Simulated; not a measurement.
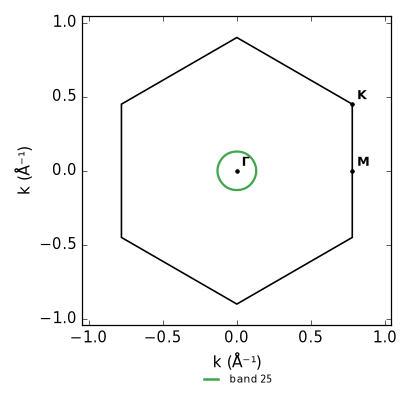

Constant-energy contours of one free-standing PbI₂ layer cut from the bulk crystal (space group of the slab cell P-3m1), 0.20 eV above the conduction-band minimum (one colour a band).

Level of theory: DFT PBE, scalar-relativistic, plane waves, PAW; levels and slopes on a dense k mesh at the converged density. No spin polarisation. The levels come from a k mesh of 54×54×1 points. The geometry was not relaxed. The cell comes from a database of computed structures, not from a measurement.

Masses come from a second pass at points close to the extrema; at the energies drawn a band may no longer be parabolic.

Where are the valleys, how many are there, and what are their masses?

Answer. Band 25 forms the conduction edge. Within this energy: one minimum at Γ, mass 0.28 mₑ in all directions.

And the gap?

Answer. The gap is indirect, 2.54 eV at this level of theory, which underestimates gaps and can reorder valleys that lie close.

Spin-orbit coupling, left out here, can change the gap, its kind, the place of the band edges and the masses, since the compound holds Pb and I.

Cost: 2.4 min on 1 thread of Arm Neoverse V1, with other jobs on the host, peak memory 1.4 GiB.
